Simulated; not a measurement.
# P2C2O: what a guessed cell relaxes into, part 3 of 4

Where does this trial cell of P2C2O go when cell and atoms are let free?

DFT PBE+D3(BJ), scalar-relativistic, plane waves, PAW.

## 5. Spin check on a coarse mesh

Input file input.yaml:

```yaml
crystal:
  lattice:
    - [-1.8235026884, 2.7383801128, 3.0780857099]
    - [1.8235026884, -2.7383801128, 3.0780857099]
    - [1.8235026884, 2.7383801128, -3.0780857099]
  atoms:
    - { symbol: P, position: [0.2518181228, 0.5, 0.7518181228] }
    - { symbol: P, position: [0.7481818772, 0.5, 0.2481818772] }
    - { symbol: C, position: [0.5, 0.8178073831, 0.3178073831], spin: 1.0 }
    - { symbol: C, position: [0.5, 0.1821926169, 0.6821926169], spin: 1.0 }
    - { symbol: O, position: [0.0, 0.0, 0.0], spin: 1.0 }
basis:
  ecutwfc: 420
kpoints:
  mp_grid: { grid: [6, 6, 6] }
hamiltonian:
  xc: pbe
  dispersion: d3bj
scf:
  occupations: { method: gaussian, width: 0.1 }
  lower_state_search: "off"
output:
  forces: true
  stress: true
  eigenvalues: true
  populations: true
magnetization:
  spin_polarized: true
```

Run with:

```sh
$ dft run input.yaml --threads 1 --pin off --max-ram 2560MiB --backend cpu --events-out ev --progress --plain --runs-dir out
```

What it wrote (excerpt; [...] marks lines left out):

```text
[...]
SCF converged after 20 iterations
Magnetization: -0.0000 μB (12.0000 up, 12.0000 down)
Absolute magnetization: 0.0000 μB (∫|ρ↑−ρ↓|, with the PAW one-centre terms)
Spin contamination: 0.0000 ħ² per cell (⟨S²⟩ above its minimum at these occupations)
[...]
  k-point 0 ↑: bands = ["-11.3814", "-9.2053", "-3.7894", "-3.3067", "-0.7614", "1.3260", "2.2865", "3.2049", "3.7966", "4.1950", "4.5369", "5.1354", "6.6141", "8.4907", "9.5235", "11.6652", "14.0924", "14.3505", "14.6476"]
[...]
--- Löwdin populations: 5 sites ---
  site symbol       q [e]    m [muB]
     0      P      4.1453    -0.0000
     1      P      4.1453    -0.0000
     2      C      4.3706    -0.0000
     3      C      4.3706    -0.0000
     4      O      6.6405    -0.0000
  spilling = 0.013653 (of n_electrons = 24.000000)
```

It took 32 s on 1 thread of Arm Neoverse N1, shared host; peak memory 0.37 GiB.

Site by site:

```tsv
atom	Löwdin electrons
P1	4.15
P2	4.15
C3	4.37
C4	4.37
O5	6.64
```

The Löwdin counts miss 0.33 of the 24 electrons, which the atomic orbitals do not span, so they are no charges.

The same cell is solved with trial moments on C and O. The largest site moment that stays is 0.00 μB and the cell's total 0.00 μB. The workflow keeps spin only above 0.25 μB on a site, so the next run goes without spin.

## 6. Final relaxation

The end of the coarse run is made exact in the group found at a tolerance of 0.06 Å and reduced to its primitive cell.

Input file input.yaml:

```yaml
crystal:
  lattice:
    - [-1.8235026884, 2.7383801128, 3.0780857099]
    - [1.8235026884, -2.7383801128, 3.0780857099]
    - [1.8235026884, 2.7383801128, -3.0780857099]
  atoms:
    - { symbol: P, position: [0.2518181228, 0.5, 0.7518181228] }
    - { symbol: P, position: [0.7481818772, 0.5, 0.2481818772] }
    - { symbol: C, position: [0.5, 0.8178073831, 0.3178073831] }
    - { symbol: C, position: [0.5, 0.1821926169, 0.6821926169] }
    - { symbol: O, position: [0.0, 0.0, 0.0] }
basis:
  ecutwfc: 420
kpoints:
  mp_grid: { grid: [12, 12, 12] }
hamiltonian:
  xc: pbe
  dispersion: d3bj
scf:
  occupations: { method: gaussian, width: 0.1 }
output:
  forces: true
  stress: true
  eigenvalues: true
  write_density: true
  write_potential: true
  elf: true
  volumetric_format: npy
relax:
  adjacent_minimum: "off"
  f_tol: 0.01
  max_steps: 80
  cell: { stress_tol: 0.05 }
```

Run with:

```sh
$ dft run input.yaml --threads 1 --pin off --max-ram 2560MiB --backend cpu --events-out ev --progress --plain --runs-dir out
```

What it wrote:

```text
Warning: RAYON_NUM_THREADS=1 ignored (pool sized by the plan → 1); use --threads N
[... 10 set-up lines as earlier in the session ...]
Crystal: 5 atoms, lattice volume = 61.481 Å³
Basis set: ecut = 420 eV, 1201 PW (Γ), exchange–correlation on 64×64×64 points (8 copies of the dense FFT grid, shifted against one another)
Bands: 17, of which v1, the nominal top of the filled ones, is band 12 counted from 1 (11 counted from 0)
[... 1 set-up line as earlier in the session ...]
Space group: Immm (ITA 71), of the structure as read, at distance tolerance 3.9e-5 Å
k-points: 280 of 1728
[... 10 set-up lines as earlier in the session ...]
SCF iter   1: F=—  HF=-2575.718437 eV  |F-HF|=—  |Δ(HF+E_count)|=         —  Δρ=1.06e-2  dr2=3.62e-2  ethr=1.77e-3  ⟨swp⟩=7.5  Hψ=30909  notcnv=0
preconditioner: auto → Kerker (q_TF=auto, 2.332 Å⁻¹)  [metal: Δε(μ)=0.015 eV  Ē_g=10.880 eV  σ=0.100 eV  W_gap=0.08  n_scr=16 (ndim 8)  ℏωp=23.2 eV  f_vac=0.000  D(μ)=2.67/eV (n_scr^D=16)]
SCF iter   2: F=—  HF=-2575.711666 eV  |F-HF|=—  |Δ(HF+E_count)|=   6.77e-3  Δρ=5.38e-3  dr2=1.24e-2  ethr=1.51e-4  ⟨swp⟩=1.8  Hψ=7887  notcnv=0  defer=1
SCF iter   3: F=—  HF=-2575.708573 eV  |F-HF|=—  |Δ(HF+E_count)|=   3.09e-3  Δρ=9.86e-4  dr2=7.00e-4  ethr=5.17e-5  ⟨swp⟩=2.7  Hψ=8399  notcnv=0  defer=1
SCF iter   4: F=—  HF=-2575.708546 eV  |F-HF|=—  |Δ(HF+E_count)|=   2.69e-5  Δρ=2.92e-4  dr2=9.33e-5  ethr=2.92e-6  ⟨swp⟩=1.8  Hψ=5510  notcnv=0  defer=1
SCF iter   5: F=—  HF=-2575.708557 eV  |F-HF|=—  |Δ(HF+E_count)|=   1.09e-5  Δρ=8.29e-5  dr2=4.57e-6  ethr=3.89e-7  ⟨swp⟩=2.6  Hψ=8247  notcnv=0  defer=1
SCF iter   6: F=—  HF=-2575.708560 eV  |F-HF|=—  |Δ(HF+E_count)|=   2.96e-6  Δρ=1.86e-5  dr2=2.17e-7  ethr=1.90e-8  ⟨swp⟩=2.3  Hψ=7453  notcnv=0  defer=1
SCF iter   7: F=-2575.708560 eV  HF=-2575.708560 eV  |F-HF|=4.22e-9  |Δ(HF+E_count)|=   1.55e-7  Δρ=3.23e-6  dr2=4.26e-9  ethr=4.17e-10  ⟨swp⟩=13.4  Hψ=39122  notcnv=0
SCF 1 converged in 7 iterations: F = -2575.708560 eV  dr2 = 4.26e-9
relax step   1: F+E_penalty+E_count = -2575.70855966 eV  Δ(F+E_penalty+E_count) = +0.000e0 eV  max|allowed force component| = 1.735e-1 eV/Å  Δτ_max = 0.0000 Å  P = -0.409 GPa  Ω = 61.481 Å³  (7 SCF iters, dr2 threshold 1.00e-7 eV, accepted)
Crystal: 5 atoms, lattice volume = 61.321 Å³
Basis set: ecut = 420 eV, 1209 PW (Γ), exchange–correlation on 64×64×64 points (8 copies of the dense FFT grid, shifted against one another)
Initial density: handed on by an earlier stage of this run
Initial wavefunctions: those handed on with the density
iter 1 solved again at ethr=2.33e-6 eV; its pass at ethr=3.10e-3 eV (dr2=5.59e-4 eV) is discarded
SCF iter   1: F=—  HF=-2575.717211 eV  |F-HF|=—  |Δ(HF+E_count)|=         —  Δρ=1.37e-3  dr2=5.93e-4  ethr=2.33e-6  ⟨swp⟩=2.3  Hψ=35515  notcnv=0
preconditioner: auto → Kerker (q_TF=auto, 2.333 Å⁻¹)  [metal: Δε(μ)=0.007 eV  Ē_g=10.899 eV  σ=0.100 eV  W_gap=0.04  n_scr=16 (ndim 8)  ℏωp=23.2 eV  f_vac=0.000  D(μ)=2.64/eV (n_scr^D=16)]
SCF iter   2: F=—  HF=-2575.717160 eV  |F-HF|=—  |Δ(HF+E_count)|=   5.14e-5  Δρ=7.71e-4  dr2=1.95e-4  ethr=2.33e-6  ⟨swp⟩=1.1  Hψ=4791  notcnv=0
SCF iter   3: F=—  HF=-2575.717153 eV  |F-HF|=—  |Δ(HF+E_count)|=   7.29e-6  Δρ=8.35e-5  dr2=4.18e-6  ethr=8.11e-7  ⟨swp⟩=2.6  Hψ=8331  notcnv=0
iter 4 did not close the SCF: its close was put off for the readings that it lacked (scf_convergence_deferred on its scf_iter line)
SCF iter   4: F=-2575.717153 eV  HF=-2575.717154 eV  |F-HF|=1.10e-7  |Δ(HF+E_count)|=   8.72e-7  Δρ=2.77e-5  dr2=3.24e-7  ethr=1.74e-8  ⟨swp⟩=2.5  Hψ=7954  notcnv=0
iter 5 did not close the SCF: its close was put off for the readings that it lacked (scf_convergence_deferred on its scf_iter line)
SCF iter   5: F=-2575.717154 eV  HF=-2575.717154 eV  |F-HF|=7.17e-9  |Δ(HF+E_count)|=   8.73e-9  Δρ=5.65e-6  dr2=2.13e-8  ethr=1.35e-9  ⟨swp⟩=2.8  Hψ=8503  notcnv=0
SCF iter   6: F=-2575.717154 eV  HF=-2575.717154 eV  |F-HF|=7.79e-10  |Δ(HF+E_count)|=   1.18e-8  Δρ=1.71e-6  dr2=1.82e-9  ethr=8.88e-11  ⟨swp⟩=8.9  Hψ=35899  notcnv=0
SCF 2 converged in 6 iterations: F = -2575.717154 eV  dr2 = 1.82e-9
relax step   2: F+E_penalty+E_count = -2575.71715362 eV  Δ(F+E_penalty+E_count) = -8.594e-3 eV  max|allowed force component| = 1.275e-1 eV/Å  Δτ_max = 0.0110 Å  P = -0.544 GPa  Ω = 61.321 Å³  energy of the carried Pulay correction = +3.586e-4 eV  (6 SCF iters, dr2 threshold 5.00e-7 eV, accepted)
Crystal: 5 atoms, lattice volume = 60.749 Å³
Basis set: ecut = 420 eV, 1205 PW (Γ), exchange–correlation on 64×64×64 points (8 copies of the dense FFT grid, shifted against one another)
iter 1 solved again at ethr=1.82e-5 eV; its pass at ethr=3.10e-3 eV (dr2=4.37e-3 eV) is discarded
SCF iter   1: F=—  HF=-2575.722604 eV  |F-HF|=—  |Δ(HF+E_count)|=         —  Δρ=1.92e-3  dr2=4.21e-3  ethr=1.82e-5  ⟨swp⟩=2.0  Hψ=33502  notcnv=0
preconditioner: auto → Kerker (q_TF=auto, 2.337 Å⁻¹)  [metal: Δε(μ)=0.013 eV  Ē_g=10.964 eV  σ=0.100 eV  W_gap=0.07  n_scr=16 (ndim 8)  ℏωp=23.3 eV  f_vac=0.000  D(μ)=2.53/eV (n_scr^D=16)]
SCF iter   2: F=—  HF=-2575.722077 eV  |F-HF|=—  |Δ(HF+E_count)|=   5.27e-4  Δρ=1.14e-3  dr2=1.57e-3  ethr=1.75e-5  ⟨swp⟩=1.3  Hψ=4878  notcnv=0
SCF iter   3: F=—  HF=-2575.721744 eV  |F-HF|=—  |Δ(HF+E_count)|=   3.34e-4  Δρ=1.45e-4  dr2=1.51e-5  ethr=6.54e-6  ⟨swp⟩=2.4  Hψ=6784  notcnv=0
SCF iter   4: F=—  HF=-2575.721747 eV  |F-HF|=—  |Δ(HF+E_count)|=   3.31e-6  Δρ=3.79e-5  dr2=8.14e-7  ethr=6.31e-8  ⟨swp⟩=2.3  Hψ=8142  notcnv=0
iter 5 did not close the SCF: its close was put off for the readings that it lacked (scf_convergence_deferred on its scf_iter line)
SCF iter   5: F=-2575.721747 eV  HF=-2575.721747 eV  |F-HF|=3.98e-9  |Δ(HF+E_count)|=   3.10e-7  Δρ=8.27e-6  dr2=4.84e-8  ethr=3.39e-9  ⟨swp⟩=2.4  Hψ=7775  notcnv=0
SCF iter   6: F=-2575.721747 eV  HF=-2575.721747 eV  |F-HF|=1.78e-9  |Δ(HF+E_count)|=   1.86e-8  Δρ=2.50e-6  dr2=3.86e-9  ethr=2.01e-10  ⟨swp⟩=9.0  Hψ=36497  notcnv=0
SCF 3 converged in 6 iterations: F = -2575.721747 eV  dr2 = 3.86e-9
relax step   3: F+E_penalty+E_count = -2575.72174720 eV  Δ(F+E_penalty+E_count) = -4.594e-3 eV  max|allowed force component| = 1.178e-2 eV/Å  Δτ_max = 0.0145 Å  P = +0.134 GPa  Ω = 60.749 Å³  energy of the carried Pulay correction = +1.644e-3 eV  (6 SCF iters, dr2 threshold 5.00e-7 eV, accepted)
[... 11 lines left out ...]
relax step   4: F+E_penalty+E_count = -2575.72134176 eV  Δ(F+E_penalty+E_count) = +4.054e-4 eV  max|allowed force component| = 1.505e-2 eV/Å  Δτ_max = 0.0003 Å  P = +0.012 GPa  Ω = 60.960 Å³  energy of the carried Pulay correction = +1.169e-3 eV  (6 SCF iters, dr2 threshold 6.45e-8 eV, accepted)
[... 12 lines left out ...]
relax step   5: F+E_penalty+E_count = -2575.72145241 eV  Δ(F+E_penalty+E_count) = -1.107e-4 eV  max|allowed force component| = 6.520e-3 eV/Å  Δτ_max = 0.0001 Å  P = +0.014 GPa  Ω = 60.915 Å³  energy of the carried Pulay correction = +1.270e-3 eV  (6 SCF iters, accepted)
[... 12 lines left out ...]
relax step   6: F+E_penalty+E_count = -2575.72057793 eV  Δ(F+E_penalty+E_count) = +8.745e-4 eV  max|allowed force component| = 6.117e-3 eV/Å  Δτ_max = 0.0000 Å  P = -0.015 GPa  Ω = 60.915 Å³  stress off target by 5.37e-2 GPa  SCF on the basis re-selected at this cell (its energy is not comparable with the rows above)  (6 SCF iters)
[... 13 lines left out ...]
relax step   7: F+E_penalty+E_count = -2575.72051494 eV  Δ(F+E_penalty+E_count) = +6.299e-5 eV  max|allowed force component| = 5.511e-2 eV/Å  Δτ_max = 0.0008 Å  P = +0.076 GPa  Ω = 60.935 Å³  energy of the carried Pulay correction = -5.451e-5 eV  (6 SCF iters, rejected (line search))
[... 10 lines left out ...]
relax step   8: F+E_penalty+E_count = -2575.72057651 eV  Δ(F+E_penalty+E_count) = +1.422e-6 eV  max|allowed force component| = 9.635e-4 eV/Å  Δτ_max = 0.0007 Å  P = +0.002 GPa  Ω = 60.922 Å³  energy of the carried Pulay correction = -1.996e-5 eV  (6 SCF iters, accepted)
iter 1 solved again at ethr=1.41e-6 eV; its pass at ethr=3.10e-3 eV (dr2=3.38e-4 eV) is discarded
SCF iter   1: F=—  HF=-2575.720587 eV  |F-HF|=—  |Δ(HF+E_count)|=         —  Δρ=1.77e-5  dr2=7.44e-9  ethr=1.41e-6  ⟨swp⟩=3.3  Hψ=43381  notcnv=0
eigensolver tolerance schedule: the retry pair's looser diagonalisation over-reported the residual by 45405.68 of it (diagonalisation noise at an unbounded share of the residual, at the tolerance the schedule requests for it); recorded, not acted on — ethr = c·dr2/N_el stays at c = 1.0e-1
preconditioner: auto → Kerker (q_TF=auto, 2.336 Å⁻¹)  [metal: Δε(μ)=0.007 eV  Ē_g=10.960 eV  σ=0.100 eV  W_gap=0.04  n_scr=14 (ndim 8)  ℏωp=23.3 eV  f_vac=0.000  D(μ)=2.55/eV (n_scr^D=16)]
SCF iter   2: F=—  HF=-2575.720593 eV  |F-HF|=—  |Δ(HF+E_count)|=   6.24e-6  Δρ=9.02e-6  dr2=1.97e-9  ethr=3.10e-11  ⟨swp⟩=4.4  Hψ=13867  notcnv=0
SCF iter   3: F=—  HF=-2575.720593 eV  |F-HF|=—  |Δ(HF+E_count)|=   4.45e-7  Δρ=3.95e-6  dr2=3.64e-10  ethr=8.21e-12  ⟨swp⟩=2.1  Hψ=6605  notcnv=0
iter 4 did not close the SCF: its close was put off for the readings that it lacked (scf_convergence_deferred on its scf_iter line)
SCF iter   4: F=-2575.720593 eV  HF=-2575.720593 eV  |F-HF|=1.82e-12  |Δ(HF+E_count)|=   1.06e-7  Δρ=6.71e-8  dr2=1.34e-12  ethr=1.52e-12  ⟨swp⟩=2.5  Hψ=8245  notcnv=0
iter 5 did not close the SCF: its close was put off for the readings that it lacked (scf_convergence_deferred on its scf_iter line)
SCF iter   5: F=-2575.720593 eV  HF=-2575.720593 eV  |F-HF|=1.36e-12  |Δ(HF+E_count)|=  9.09e-13  Δρ=1.34e-8  dr2=9.51e-14  ethr=1.00e-12  ⟨swp⟩=1.1  Hψ=4794  notcnv=0
iter 6 did not close the SCF: its close was put off for the readings that it lacked (scf_convergence_deferred on its scf_iter line)
SCF iter   6: F=-2575.720593 eV  HF=-2575.720593 eV  |F-HF|=9.09e-13  |Δ(HF+E_count)|=  4.55e-13  Δρ=4.08e-9  dr2=1.08e-14  ethr=1.00e-12  ⟨swp⟩=1.2  Hψ=4809  notcnv=0
iter 7 did not close the SCF: its close was put off for the readings that it lacked (scf_convergence_deferred on its scf_iter line)
SCF iter   7: F=-2575.720593 eV  HF=-2575.720593 eV  |F-HF|=4.55e-13  |Δ(HF+E_count)|=  1.36e-12  Δρ=1.91e-9  dr2=1.16e-15  ethr=1.00e-12  ⟨swp⟩=1.2  Hψ=4817  notcnv=0
SCF iter   8: F=-2575.720593 eV  HF=-2575.720593 eV  |F-HF|=4.55e-13  |Δ(HF+E_count)|=  9.09e-13  Δρ=6.42e-10  dr2=1.71e-16  ethr=1.00e-12  ⟨swp⟩=5.6  Hψ=22276  notcnv=0
SCF 9 converged in 8 iterations: F = -2575.720593 eV  dr2 = 1.71e-16
relax step   9: F+E_penalty+E_count = -2575.72059342 eV  Δ(F+E_penalty+E_count) = -1.691e-5 eV  max|allowed force component| = 9.604e-4 eV/Å  Δτ_max = 0.0000 Å  P = +0.002 GPa  Ω = 60.922 Å³  stress off target by 2.77e-2 GPa  SCF on the basis re-selected at this cell (its energy is not comparable with the rows above)  (8 SCF iters)
basis re-selected at this cell: Δ(F+E_penalty+E_count) = -1.691e-5 eV, ΔP = +0.000 GPa vs the last step (what re-selecting the basis moved, of the pressure what is left beyond the Pulay correction that the steps carried, after the strain that the cell walked since its last selection, with what the two solves' SCF thresholds leave and, on support functions, any second-order correction that the steps lacked; it is no measure of the basis error at this ecutwfc). This SCF's stress stands 2.77e-2 GPa from its target on what of the cell is left free (relax.cell.stress_tol is 5.00e-2 GPa) and its largest allowed force component is 9.60e-4 eV/Å (relax.f_tol is 1.00e-2 eV/Å): within both
SCF converged after 8 iterations
Free energy (F): -2575.720593 eV
Harris-Foulkes:  -2575.720593 eV  (|F-HF|=4.55e-13)
Internal energy: -2575.707847 eV  (E = F + TS)
E sigma→0 (E₀):  -2575.714220 eV
Entropy (-TS):   -0.012746 eV (-2.549 meV/atom)
Fermi energy:    6.968576 eV
--- Per-component energies (eV) ---
  E_band       = -5.986592
  E_kinetic    = 492.889048
  E_local      = -762.124834  (includes V_loc(G=0)·N_el)
  E_nonlocal   = 170.067596
  E_hartree    = 243.745620
  E_xc         = -290.959639
  E_vxc        = -332.267407  (∫ρ·V_xc dr)
  E_paw        = -1493.377891  (= ΣΔE_a)
  E_vpaw       = -62.044533  (= ΣTr[D̂ρ^β])
  E_aug_tail   = 0.002297  (compensation charges beyond the density's cutoff)
  E_ewald      = -934.798386
  E_disp       = -1.151658  (pairwise vdW)
  E_smearing   = -0.012746  (= −TS)
  E_closure    = 0.000000  (closes the sum)
  Σ components = -2575.720593   (vs F -2575.720593, Δ=0.00e0)
--- Forces (eV/Å), atoms counted from 1 ---
  atom   1  P      0.00000000    -0.00096045    -0.00000000
  atom   2  P      0.00000000     0.00096045     0.00000000
  atom   3  C     -0.00020603    -0.00000000    -0.00000000
  atom   4  C      0.00020603     0.00000000     0.00000000
  atom   5  O      0.00000000     0.00000000     0.00000000
  max |Σ_I F_I| component: 2.71e-20 eV/Å
--- Stress (GPa, compression-positive) ---
       -0.003235       0.000000       0.000000
        0.000000      -0.017361      -0.000000
        0.000000      -0.000000       0.027732
  P = ⅓ Tr σ = 0.0024 GPa (0.024 kbar)
--- Band table (eV; the first three rows and the last of 280) ---
  k-point 0: bands = ["-11.4686", "-9.0854", "-3.6814", "-3.1830", "-0.6882", "1.2232", "2.4664", "3.0206", "3.9369", "4.3656", "4.4176", "5.3869", "6.8495", "8.4778", "9.6289", "11.5624", "14.4933"]
  k-point 1: bands = ["-11.4075", "-9.0912", "-3.6322", "-3.5720", "-0.2166", "0.7854", "2.4579", "3.1547", "3.7394", "4.3800", "4.4750", "5.6163", "7.2779", "7.7529", "10.2681", "11.7129", "13.8757"]
  k-point 2: bands = ["-11.2355", "-9.0869", "-4.4408", "-3.4206", "0.0788", "0.7114", "2.4470", "2.6847", "3.8412", "4.4028", "4.9688", "6.0703", "6.7502", "7.8243", "11.0173", "12.1746", "13.1633"]
  k-point 279: bands = ["-11.0644", "-9.2161", "-4.4396", "-3.3414", "-1.0509", "-0.1060", "1.3794", "3.2197", "4.3514", "4.5359", "5.3333", "7.2818", "8.9864", "9.6021", "10.7426", "14.1117", "14.5706"]
--- Relaxed structure (7 steps of the walk, 6 accepted, 2 SCFs on fresh bases) ---
  F+E_penalty+E_count = -2575.72059342 eV   max|allowed force component| = 9.604e-4 eV/Å   (the final SCF, on the basis selected at the relaxed cell)
  cell:  # Å, volume = 60.9219 Å³
    - [-1.8244594885153862, 2.687106186781155, 3.1066661163433364]
    - [1.8244594885153862, -2.687106186781155, 3.1066661163433364]
    - [1.8244594885153862, 2.687106186781155, -3.1066661163433364]
  atoms:
    - { symbol: P, position: [0.24695509016862086, 0.49999999999999994, 0.7469550901686209] }
    - { symbol: P, position: [0.753044909831379, 0.49999999999999994, 0.25304490983137906] }
    - { symbol: C, position: [0.5, 0.8176741491715025, 0.31767414917150255] }
    - { symbol: C, position: [0.49999999999999994, 0.18232585082849737, 0.6823258508284973] }
    - { symbol: O, position: [-8.767652954590341e-35, 1.8580349843030189e-22, 1.8580349843010022e-22] }
```

Wall time 6 min (1 thread of Arm Neoverse N1, shared host); peak memory 0.54 GiB.

Step by step:

```
step  energy from step 1 (eV/cell)  largest force component (eV/Å)  pressure (GPa)  volume (Å³)
   1                        0.0000                          0.1735           -0.41        61.48
   2                       -0.0086                          0.1275           -0.54        61.32
   3                       -0.0132                          0.0118            0.13        60.75
   4                       -0.0128                          0.0150            0.01        60.96
   5                       -0.0129                          0.0065            0.01        60.91
   6                       -0.0120                          0.0061           -0.02        60.91
   7                       -0.0120                          0.0551            0.08        60.94
   8                       -0.0120                          0.0010            0.00        60.92
   9                       -0.0120                          0.0010            0.00        60.92
```

Step 1 is the start. Steps 6, 9 each repeat the geometry before them on a plane-wave basis chosen anew, so the energy can jump there without any move. Step 7 was tried and not accepted.

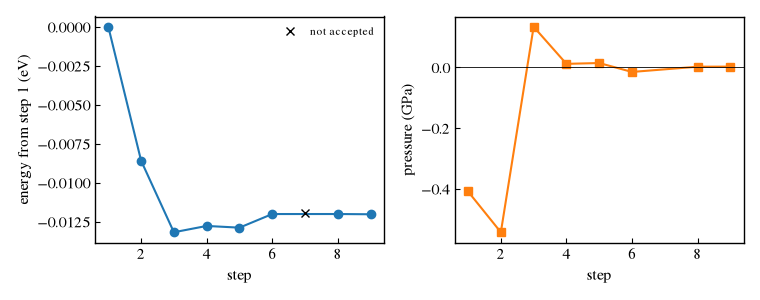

Energy and pressure along the relaxation.

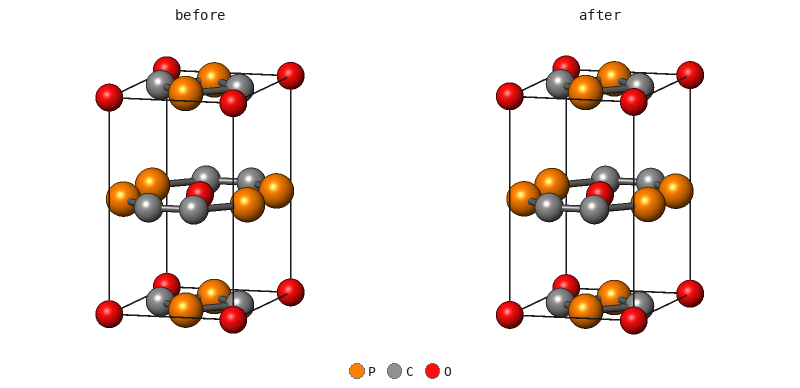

Before and after, at one scale. The change is too small to see at this scale.

Lengths and angles in the start's conventional setting:

|  | before | after | change |
| --- | --- | --- | --- |
| a (Å) | 3.647 | 3.649 | +0.1 % |
| b (Å) | 5.477 | 5.374 | -1.9 % |
| c (Å) | 6.156 | 6.213 | +0.9 % |
| volume (Å³/atom) | 12.30 | 12.18 | -0.9 % |
| shortest distance (Å) | 1.329 | 1.331 | +0.1 % |
| space group (0.01 Å) | Immm | Immm | same |

Forces and stress were held to the start's 8 operations: a distortion of lower symmetry was not tested.

The maps below are laid out on this run's own conventional cell (a, b, c = 3.649, 5.374, 6.213 Å).

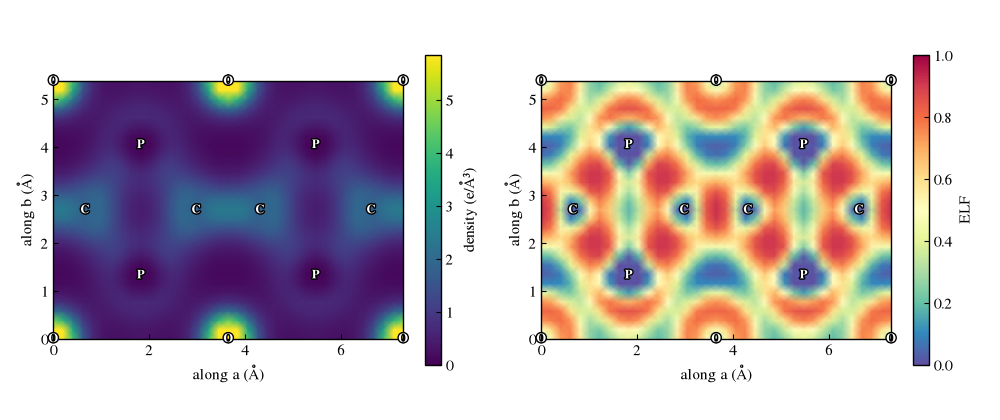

Density (left) and ELF (right) in a lattice plane of the grid's cell (edges 3.65 and 5.37 Å, at 0.000 of the third edge), which holds P and C and O. Only atoms in the plane are labelled; the density scale stops at 5.84 e/Å³. Both are smooth fields of the valence electrons: close to the nuclei they are not physical.

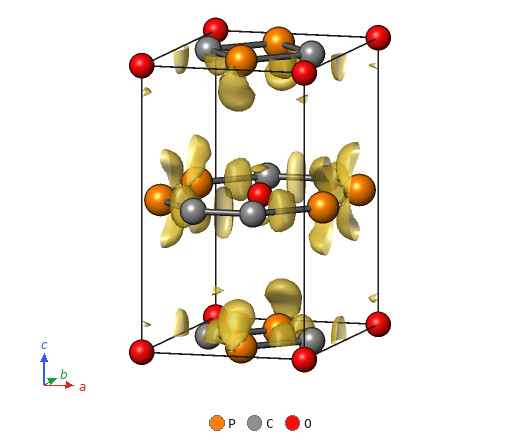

Surface of ELF = 0.85, drawn in one cell.

Outside the cores ELF peaks at 0.92 on the C–C line, 0.7 Å from C; 0.91 on the P–C line, 0.8 Å from P; 0.91 beside P, off the lines to its neighbours, 0.9 Å from P.

(Part 3 of 4 ends here.)
